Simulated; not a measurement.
# AlPH₂ (triplet): PBE, r2SCAN, PBE0, B3LYP, wB97M-V over vertical spin and charge gaps, cc-pVDZ

How well do these functionals follow the top wave-function level for AlPH₂ (triplet) over vertical spin and charge gaps?

The runs use an electronic-structure code, Gaussian basis; cc-pVDZ, all electrons in the functionals.

Plan: PBE, r2SCAN, PBE0, B3LYP, wB97M-V, at charge 0, triplet; charge 0, singlet; charge 0, quintet; charge 1, doublet; charge 1, quartet.

18 further runs of the same task are left out: 12 for a known fault of the program, 6 set aside as unsound or not needed.

## (1) The geometry

The geometry is a PBE0/def2-TZVP stationary point (not a proven minimum).

4 atoms, charge 0, spin multiplicity 3.

Atoms are counted from 1 here; the program's logs count them from 0.

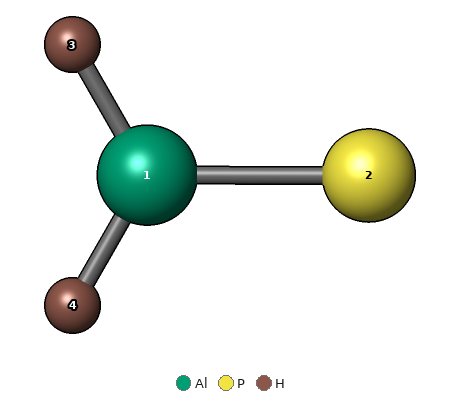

The geometry (aluminium teal, phosphorus yellow, hydrogen brown); atoms are numbered from 1 in the order of the file.

No dispersion term is added; wB97M-V holds VV10 nonlocal correlation. B3LYP takes the VWN-RPA correlation.

The geometry shown and the zero of energy belong to the point charge 0, triplet. The yardstick, RCCSDTQ, and other wave-function levels (R restricted, U unrestricted, valence and pair active spaces) come from earlier runs.

## (2) PBE, charge 0, triplet

The input, in.yaml:

```yaml
crystal:
  periodic: [false, false, false]
  atoms:
    - {symbol: Al, position_ang: [0.000000, 0.000000, 1.179176]}
    - {symbol: P, position_ang: [0.000000, 0.000000, -1.155185]}
    - {symbol: H, position_ang: [0.000000, 1.378539, 1.966597]}
    - {symbol: H, position_ang: [0.000000, -1.378539, 1.966597]}
basis:
  gaussian: {orbitals: cc-pVDZ}
magnetization: {spin_polarized: true, initial_magnetization: 2}
hamiltonian: {xc: {name: PBE}}
output: {orbitals: {seedname: orbitals}}
```

Run with:

```sh
$ dft run in.yaml --threads 1 --pin off --events-out ev --progress --plain --max-ram 4096MiB --backend cpu
```

The program printed (excerpt; [...] marks lines left out):

```text
Functional definition: PBE
  name "PBE"
  cite "Perdew, Burke & Ernzerhof, Phys. Rev. Lett. 77, 3865 (1996) doi:10.1103/PhysRevLett.77.3865"
  parent pbe
[...]
458 factors; integrals over basis functions are off by at most 9.7e-4 eV
[...]
mean field -15907.85770722 eV, -584.6029880071 hartree, gradient 4.0e-5 eV, S^2 2.004200; 0 other end points of the search recorded, 0 dependent functions left out
reference -15907.85774528 eV, -584.6029894058 hartree; 16, 14 occupied and 30, 32 virtual orbitals, 458 factors
Total energy: -15907.85774528 eV, -584.6029894058 hartree
```

Run time: 0.94 s. Hardware: 1 thread of AMD EPYC 7R13, shared host.

From the report: ⟨S²⟩ of the determinant 2.004 (pure triplet: 2.00).

## (3) PBE, charge 0, singlet

in.yaml: that of step 2 with these lines changed.

```diff
@@ -9,3 +9,3 @@
   gaussian: {orbitals: cc-pVDZ}
-magnetization: {spin_polarized: true, initial_magnetization: 2}
+magnetization: {spin_polarized: true, initial_magnetization: 0}
 hamiltonian: {xc: {name: PBE}}
```

The command is unchanged.

The program printed (excerpt; [...] marks lines left out):

```text
Functional definition: PBE
  name "PBE"
  cite "Perdew, Burke & Ernzerhof, Phys. Rev. Lett. 77, 3865 (1996) doi:10.1103/PhysRevLett.77.3865"
  parent pbe
[...]
458 factors; integrals over basis functions are off by at most 9.7e-4 eV
[...]
mean field -15907.58166777 eV, -584.5928437445 hartree, gradient 5.8e-6 eV, S^2 0.955899; 16 other end points of the search recorded, 0 dependent functions left out
reference -15907.58170463 eV, -584.5928450990 hartree; 15, 15 occupied and 31, 31 virtual orbitals, 458 factors
Total energy: -15907.58170463 eV, -584.5928450990 hartree
```

It took 8.5 s on 1 thread of AMD EPYC 7R13, shared host.

From the report: ⟨S²⟩ of the determinant 0.956 (pure singlet: 0.00). The determinant is far from a pure spin state, so its energy mixes those of several spin states (harmless only where they are near-degenerate, as at dissociation).

From charge 0, triplet: +0.276 eV.

## (4) PBE, charge 0, quintet

in.yaml: that of step 3 with these lines changed.

```diff
@@ -9,3 +9,3 @@
   gaussian: {orbitals: cc-pVDZ}
-magnetization: {spin_polarized: true, initial_magnetization: 0}
+magnetization: {spin_polarized: true, initial_magnetization: 4}
 hamiltonian: {xc: {name: PBE}}
```

Launched as before.

The program printed (excerpt; [...] marks lines left out):

```text
Functional definition: PBE
  name "PBE"
  cite "Perdew, Burke & Ernzerhof, Phys. Rev. Lett. 77, 3865 (1996) doi:10.1103/PhysRevLett.77.3865"
  parent pbe
[...]
458 factors; integrals over basis functions are off by at most 9.7e-4 eV
[...]
mean field -15904.13467780 eV, -584.4661691994 hartree, gradient 8.5e-6 eV, S^2 6.002419; 10 other end points of the search recorded, 0 dependent functions left out
reference -15904.13471858 eV, -584.4661706980 hartree; 17, 13 occupied and 29, 33 virtual orbitals, 458 factors
Total energy: -15904.13471858 eV, -584.4661706980 hartree
```

Run time: 4.2 s. Hardware: 1 thread of AMD EPYC 7R13, shared host.

From the report: ⟨S²⟩ of the determinant 6.002 (pure quintet: 6.00).

From charge 0, triplet: +3.723 eV.

## (5) PBE, charge 1, doublet

in.yaml: that of step 4 with these lines changed.

```diff
@@ -9,3 +9,4 @@
   gaussian: {orbitals: cc-pVDZ}
-magnetization: {spin_polarized: true, initial_magnetization: 4}
+total_charge: 1
+magnetization: {spin_polarized: true, initial_magnetization: 1}
 hamiltonian: {xc: {name: PBE}}
```

The command is unchanged.

The program printed (excerpt; [...] marks lines left out):

```text
Functional definition: PBE
  name "PBE"
  cite "Perdew, Burke & Ernzerhof, Phys. Rev. Lett. 77, 3865 (1996) doi:10.1103/PhysRevLett.77.3865"
  parent pbe
[...]
458 factors; integrals over basis functions are off by at most 9.7e-4 eV
[...]
mean field -15898.67231886 eV, -584.2654312110 hartree, gradient 1.7e-5 eV, S^2 1.039619; 21 other end points of the search recorded, 0 dependent functions left out
reference -15898.67235673 eV, -584.2654326027 hartree; 15, 14 occupied and 31, 32 virtual orbitals, 458 factors
Total energy: -15898.67235673 eV, -584.2654326027 hartree
```

Wall time 9.5 s (1 thread of AMD EPYC 7R13, shared host).

From the report: ⟨S²⟩ of the determinant 1.040 (pure doublet: 0.75).

From charge 0, triplet: +9.185 eV.

## (6) PBE, charge 1, quartet

in.yaml: that of step 5 with these lines changed.

```diff
@@ -10,3 +10,3 @@
 total_charge: 1
-magnetization: {spin_polarized: true, initial_magnetization: 1}
+magnetization: {spin_polarized: true, initial_magnetization: 3}
 hamiltonian: {xc: {name: PBE}}
```

Same command.

The program printed (excerpt; [...] marks lines left out):

```text
Functional definition: PBE
  name "PBE"
  cite "Perdew, Burke & Ernzerhof, Phys. Rev. Lett. 77, 3865 (1996) doi:10.1103/PhysRevLett.77.3865"
  parent pbe
[...]
458 factors; integrals over basis functions are off by at most 9.7e-4 eV
[...]
mean field -15898.60978473 eV, -584.2631331241 hartree, gradient 1.8e-5 eV, S^2 3.752100; 5 other end points of the search recorded, 0 dependent functions left out
reference -15898.60982324 eV, -584.2631345393 hartree; 16, 13 occupied and 30, 33 virtual orbitals, 458 factors
Total energy: -15898.60982324 eV, -584.2631345393 hartree
```

Wall time 1.8 s (1 thread of AMD EPYC 7R13, shared host).

From the report: ⟨S²⟩ of the determinant 3.752 (pure quartet: 3.75).

From charge 0, triplet: +9.248 eV.

## (7) r2SCAN, charge 0, triplet

in.yaml: that of step 6 with these lines changed.

```diff
@@ -9,5 +9,3 @@
   gaussian: {orbitals: cc-pVDZ}
-total_charge: 1
-magnetization: {spin_polarized: true, initial_magnetization: 3}
-hamiltonian: {xc: {name: PBE}}
-output: {orbitals: {seedname: orbitals}}
+magnetization: {spin_polarized: true, initial_magnetization: 2}
+hamiltonian: {xc: {name: r2SCAN}}
```

The command is unchanged.

The program printed (excerpt; [...] marks lines left out):

```text
Functional definition: r2SCAN
  name "r2SCAN"
  cite "Furness, Kaplan, Ning, Perdew & Sun, J. Phys. Chem. Lett. 11, 8208 (2020) doi:10.1021/acs.jpclett.0c02405"
  cite "Furness, Kaplan, Ning, Perdew & Sun, J. Phys. Chem. Lett. 11, 9248 (2020) doi:10.1021/acs.jpclett.0c03077"
  parent r2scan
[...]
458 factors; integrals over basis functions are off by at most 9.7e-4 eV
[...]
mean field -15914.63044403 eV, -584.8518814943 hartree, gradient 7.5e-5 eV, S^2 2.008014; 1 other end points of the search recorded, 0 dependent functions left out
reference -15914.63045759 eV, -584.8518819926 hartree; 16, 14 occupied and 30, 32 virtual orbitals, 458 factors
Total energy: -15914.63045759 eV, -584.8518819926 hartree
```

Wall time 2.2 s (1 thread of AMD EPYC 7R13, shared host).

From the report: ⟨S²⟩ of the determinant 2.008 (pure triplet: 2.00).

## (8) r2SCAN, charge 0, singlet

in.yaml: that of step 7 with these lines changed.

```diff
@@ -9,3 +9,4 @@
   gaussian: {orbitals: cc-pVDZ}
-magnetization: {spin_polarized: true, initial_magnetization: 2}
+magnetization: {spin_polarized: true, initial_magnetization: 0}
 hamiltonian: {xc: {name: r2SCAN}}
+output: {forces: true}
```

The command is unchanged.

The program printed:

```text
Functional definition: r2SCAN
  name "r2SCAN"
  cite "Furness, Kaplan, Ning, Perdew & Sun, J. Phys. Chem. Lett. 11, 8208 (2020) doi:10.1021/acs.jpclett.0c02405"
  cite "Furness, Kaplan, Ning, Perdew & Sun, J. Phys. Chem. Lett. 11, 9248 (2020) doi:10.1021/acs.jpclett.0c03077"
  parent r2scan
  parameter k0 = 0.174
  parameter k1 = 0.065
  parameter a1 = 4.9479
  exchange = r2scan_x(k0 = k0, k1 = k1, a1 = a1)
  correlation = r2scan_c
458 factors; integrals over basis functions are off by at most 9.7e-4 eV
mean field evaluation 1: about -15912.9746 eV, gradient 7.2e0 eV
mean field evaluation 2: about -15912.4242 eV, gradient 9.1e0 eV
mean field evaluation 4: about -15912.4722 eV, gradient 4.2e0 eV
mean field evaluation 8: about -15913.5258 eV, gradient 2.7e-1 eV
mean field evaluation 16: about -15914.3435 eV, gradient 7.0e-1 eV
mean field evaluation 32: about -15914.3709 eV, gradient 1.0e-5 eV
mean field evaluation 64: about -15913.0982 eV, gradient 1.2e-4 eV
mean field evaluation 96: about -15914.3481 eV, gradient 3.1e-1 eV
mean field evaluation 128: about -15912.6047 eV, gradient 5.6e-1 eV
mean field -15914.37089330 eV, -584.8423431806 hartree, gradient 6.5e-8 eV, S^2 0.981979; 15 other end points of the search recorded, 0 dependent functions left out
the calculation of the forces begins
reference -15914.37090667 eV, -584.8423436720 hartree; 15, 15 occupied and 31, 31 virtual orbitals, 458 factors
Total energy: -15914.37090667 eV, -584.8423436720 hartree
Atom 0 at     0.000000     0.000000     1.179176 Å, force     0.000000    -0.000000    -0.064798 eV/Å
Atom 1 at     0.000000     0.000000    -1.155185 Å, force    -0.000000     0.000000    -0.016320 eV/Å
Atom 2 at     0.000000     1.378539     1.966597 Å, force    -0.000000     0.104020     0.040559 eV/Å
Atom 3 at     0.000000    -1.378539     1.966597 Å, force     0.000000    -0.104020     0.040559 eV/Å
Dipole moment:    -0.000000     0.000000     0.111708 e Å
```

It took 24 s on 1 thread of AMD EPYC 7R13, shared host.

From the report: ⟨S²⟩ of the determinant 0.982 (pure singlet: 0.00). The determinant is far from a pure spin state, so its energy mixes those of several spin states (harmless only where they are near-degenerate, as at dissociation).

From charge 0, triplet: +0.260 eV.

## (9) r2SCAN, charge 0, quintet

in.yaml: that of step 8 with these lines changed.

```diff
@@ -9,3 +9,3 @@
   gaussian: {orbitals: cc-pVDZ}
-magnetization: {spin_polarized: true, initial_magnetization: 0}
+magnetization: {spin_polarized: true, initial_magnetization: 4}
 hamiltonian: {xc: {name: r2SCAN}}
```

Launched as before.

The program printed:

```text
Functional definition: r2SCAN
  name "r2SCAN"
  cite "Furness, Kaplan, Ning, Perdew & Sun, J. Phys. Chem. Lett. 11, 8208 (2020) doi:10.1021/acs.jpclett.0c02405"
  cite "Furness, Kaplan, Ning, Perdew & Sun, J. Phys. Chem. Lett. 11, 9248 (2020) doi:10.1021/acs.jpclett.0c03077"
  parent r2scan
  parameter k0 = 0.174
  parameter k1 = 0.065
  parameter a1 = 4.9479
  exchange = r2scan_x(k0 = k0, k1 = k1, a1 = a1)
  correlation = r2scan_c
458 factors; integrals over basis functions are off by at most 9.7e-4 eV
mean field evaluation 1: about -15909.4297 eV, gradient 1.1e1 eV
mean field evaluation 2: about -15894.7239 eV, gradient 3.5e1 eV
mean field evaluation 4: about -15910.8655 eV, gradient 1.0e0 eV
mean field evaluation 8: about -15910.8778 eV, gradient 4.4e-2 eV
mean field evaluation 16: about -15910.8778 eV, gradient 2.0e-5 eV
mean field evaluation 32: about -15907.6306 eV, gradient 3.6e-3 eV
mean field -15910.87784059 eV, -584.7139758613 hartree, gradient 2.0e-5 eV, S^2 6.005979; 7 other end points of the search recorded, 0 dependent functions left out
the calculation of the forces begins
reference -15910.87785522 eV, -584.7139763990 hartree; 17, 13 occupied and 29, 33 virtual orbitals, 458 factors
Total energy: -15910.87785522 eV, -584.7139763990 hartree
Atom 0 at     0.000000     0.000000     1.179176 Å, force     0.000000    -0.000000     2.535432 eV/Å
Atom 1 at     0.000000     0.000000    -1.155185 Å, force     0.000000    -0.000000    -1.586577 eV/Å
Atom 2 at     0.000000     1.378539     1.966597 Å, force    -0.000000     0.454128    -0.474428 eV/Å
Atom 3 at     0.000000    -1.378539     1.966597 Å, force    -0.000000    -0.454128    -0.474428 eV/Å
Dipole moment:     0.000000     0.000000    -0.769120 e Å
```

Wall time 8 s (1 thread of AMD EPYC 7R13, shared host).

From the report: ⟨S²⟩ of the determinant 6.006 (pure quintet: 6.00).

From charge 0, triplet: +3.753 eV.

## (10) r2SCAN, charge 1, doublet

in.yaml: that of step 9 with these lines changed.

```diff
@@ -9,3 +9,4 @@
   gaussian: {orbitals: cc-pVDZ}
-magnetization: {spin_polarized: true, initial_magnetization: 4}
+total_charge: 1
+magnetization: {spin_polarized: true, initial_magnetization: 1}
 hamiltonian: {xc: {name: r2SCAN}}
```

The command is unchanged.

The program printed:

```text
Functional definition: r2SCAN
  name "r2SCAN"
  cite "Furness, Kaplan, Ning, Perdew & Sun, J. Phys. Chem. Lett. 11, 8208 (2020) doi:10.1021/acs.jpclett.0c02405"
  cite "Furness, Kaplan, Ning, Perdew & Sun, J. Phys. Chem. Lett. 11, 9248 (2020) doi:10.1021/acs.jpclett.0c03077"
  parent r2scan
  parameter k0 = 0.174
  parameter k1 = 0.065
  parameter a1 = 4.9479
  exchange = r2scan_x(k0 = k0, k1 = k1, a1 = a1)
  correlation = r2scan_c
458 factors; integrals over basis functions are off by at most 9.7e-4 eV
mean field evaluation 1: about -15904.0577 eV, gradient 8.8e0 eV
mean field evaluation 2: about -15886.5158 eV, gradient 3.2e1 eV
mean field evaluation 4: about -15905.1162 eV, gradient 1.1e0 eV
mean field evaluation 8: about -15905.1392 eV, gradient 3.4e-1 eV
mean field evaluation 16: about -15905.2465 eV, gradient 2.6e-1 eV
mean field evaluation 32: about -15905.1461 eV, gradient 1.1e-3 eV
mean field evaluation 64: about -15904.7153 eV, gradient 1.4e-1 eV
mean field evaluation 96: about -15904.6599 eV, gradient 3.3e-1 eV
mean field evaluation 128: about -15904.8052 eV, gradient 1.2e0 eV
mean field evaluation 160: about -15905.0176 eV, gradient 1.3e0 eV
mean field -15905.24761219 eV, -584.5070687839 hartree, gradient 9.1e-6 eV, S^2 1.306542; 19 other end points of the search recorded, 0 dependent functions left out
the calculation of the forces begins
reference -15905.24762580 eV, -584.5070692842 hartree; 15, 14 occupied and 31, 32 virtual orbitals, 458 factors
WARN: the results are in doubt because the forces break the atoms' symmetry
Total energy: -15905.24762580 eV, -584.5070692842 hartree
Atom 0 at     0.000000     0.000000     1.179176 Å, force     0.000000     0.194424     1.157219 eV/Å
Atom 1 at     0.000000     0.000000    -1.155185 Å, force    -0.000000    -0.037541    -0.584048 eV/Å
Atom 2 at     0.000000     1.378539     1.966597 Å, force    -0.000000     0.190548    -0.299606 eV/Å
Atom 3 at     0.000000    -1.378539     1.966597 Å, force     0.000000    -0.347431    -0.273564 eV/Å
Dipole moment:    -0.000000    -0.029251     0.017562 e Å
In doubt: the forces break the atoms' symmetry
```

Wall time 20 s (1 thread of AMD EPYC 7R13, shared host).

From the report: ⟨S²⟩ of the determinant 1.307 (pure doublet: 0.75). The determinant is far from a pure spin state, so its energy mixes those of several spin states (harmless only where they are near-degenerate, as at dissociation). The program marks this result as in doubt; its last lines say why.

From charge 0, triplet: +9.383 eV.

## (11) r2SCAN, charge 1, quartet

in.yaml: that of step 10 with these lines changed.

```diff
@@ -10,4 +10,3 @@
 total_charge: 1
-magnetization: {spin_polarized: true, initial_magnetization: 1}
+magnetization: {spin_polarized: true, initial_magnetization: 3}
 hamiltonian: {xc: {name: r2SCAN}}
-output: {forces: true}
```

The command is unchanged.

The program printed (excerpt; [...] marks lines left out):

```text
Functional definition: r2SCAN
  name "r2SCAN"
  cite "Furness, Kaplan, Ning, Perdew & Sun, J. Phys. Chem. Lett. 11, 8208 (2020) doi:10.1021/acs.jpclett.0c02405"
  cite "Furness, Kaplan, Ning, Perdew & Sun, J. Phys. Chem. Lett. 11, 9248 (2020) doi:10.1021/acs.jpclett.0c03077"
  parent r2scan
[...]
458 factors; integrals over basis functions are off by at most 9.7e-4 eV
[...]
mean field -15905.31732639 eV, -584.5096307334 hartree, gradient 2.4e-5 eV, S^2 3.754933; 4 other end points of the search recorded, 0 dependent functions left out
reference -15905.31734016 eV, -584.5096312395 hartree; 16, 13 occupied and 30, 33 virtual orbitals, 458 factors
Total energy: -15905.31734016 eV, -584.5096312395 hartree
```

Wall time 4 s (1 thread of AMD EPYC 7R13, shared host).

From the report: ⟨S²⟩ of the determinant 3.755 (pure quartet: 3.75).

From charge 0, triplet: +9.313 eV.

## (12) PBE0, charge 0, triplet

in.yaml: that of step 11 with these lines changed.

```diff
@@ -9,4 +9,4 @@
   gaussian: {orbitals: cc-pVDZ}
-total_charge: 1
-magnetization: {spin_polarized: true, initial_magnetization: 3}
-hamiltonian: {xc: {name: r2SCAN}}
+magnetization: {spin_polarized: true, initial_magnetization: 2}
+hamiltonian: {xc: {name: PBE0}}
+output: {orbitals: {seedname: orbitals}}
```

Launched as before.

The program printed (excerpt; [...] marks lines left out):

```text
Functional definition: PBE0
  name "PBE0"
  cite "Adamo & Barone, J. Chem. Phys. 110, 6158 (1999) doi:10.1063/1.478522"
  cite "Perdew, Burke & Ernzerhof, Phys. Rev. Lett. 77, 3865 (1996) doi:10.1103/PhysRevLett.77.3865"
  parent pbe
[...]
458 factors; integrals over basis functions are off by at most 9.7e-4 eV
[...]
mean field -15909.48802518 eV, -584.6629010872 hartree, gradient 3.7e-5 eV, S^2 2.005554; 1 other end points of the search recorded, 0 dependent functions left out
reference -15909.48805390 eV, -584.6629021424 hartree; 16, 14 occupied and 30, 32 virtual orbitals, 458 factors
Total energy: -15909.48805390 eV, -584.6629021424 hartree
```

Run time: 1.4 s. Hardware: 1 thread of AMD EPYC 7R13, shared host.

From the report: ⟨S²⟩ of the determinant 2.006 (pure triplet: 2.00).

## (13) PBE0, charge 0, singlet

in.yaml: that of step 12 with these lines changed.

```diff
@@ -9,4 +9,4 @@
   gaussian: {orbitals: cc-pVDZ}
-magnetization: {spin_polarized: true, initial_magnetization: 2}
+magnetization: {spin_polarized: true, initial_magnetization: 0}
 hamiltonian: {xc: {name: PBE0}}
-output: {orbitals: {seedname: orbitals}}
+output: {forces: true, orbitals: {seedname: orbitals}}
```

Same command.

The program printed:

```text
Functional definition: PBE0
  name "PBE0"
  cite "Adamo & Barone, J. Chem. Phys. 110, 6158 (1999) doi:10.1063/1.478522"
  cite "Perdew, Burke & Ernzerhof, Phys. Rev. Lett. 77, 3865 (1996) doi:10.1103/PhysRevLett.77.3865"
  parent pbe
  parameter a = 0.25
  parameter kappa = 0.804
  parameter beta = 0.06672455060314922
  exchange = (1 - a)*pbe_x(kappa = kappa, mu = beta*pi^2/3) + a*exact_x
  correlation = pbe_c(beta = beta)
458 factors; integrals over basis functions are off by at most 9.7e-4 eV
mean field evaluation 1: about -15908.1035 eV, gradient 5.7e0 eV
mean field evaluation 2: about -15908.3530 eV, gradient 2.2e0 eV
mean field evaluation 4: about -15908.4166 eV, gradient 1.4e-1 eV
mean field evaluation 8: about -15908.4543 eV, gradient 1.7e-2 eV
mean field evaluation 16: about -15908.6003 eV, gradient 9.3e-1 eV
mean field evaluation 32: about -15909.1802 eV, gradient 9.5e-6 eV
mean field evaluation 64: about -15909.1534 eV, gradient 2.3e-1 eV
mean field -15909.18016264 eV, -584.6515873473 hartree, gradient 5.0e-8 eV, S^2 0.976390; 8 other end points of the search recorded, 0 dependent functions left out
the calculation of the forces begins
reference -15909.18019050 eV, -584.6515883712 hartree; 15, 15 occupied and 31, 31 virtual orbitals, 458 factors
Total energy: -15909.18019050 eV, -584.6515883712 hartree
Atom 0 at     0.000000     0.000000     1.179176 Å, force    -0.000000     0.000000    -0.069730 eV/Å
Atom 1 at     0.000000     0.000000    -1.155185 Å, force     0.000000     0.000000    -0.022967 eV/Å
Atom 2 at     0.000000     1.378539     1.966597 Å, force    -0.000000     0.128583     0.046348 eV/Å
Atom 3 at     0.000000    -1.378539     1.966597 Å, force     0.000000    -0.128583     0.046348 eV/Å
Dipole moment:    -0.000000     0.000000     0.102722 e Å
```

It took 7.5 s on 1 thread of AMD EPYC 7R13, shared host.

From the report: ⟨S²⟩ of the determinant 0.976 (pure singlet: 0.00). The determinant is far from a pure spin state, so its energy mixes those of several spin states (harmless only where they are near-degenerate, as at dissociation).

From charge 0, triplet: +0.308 eV.

(Part 1 of 3 ends here.)
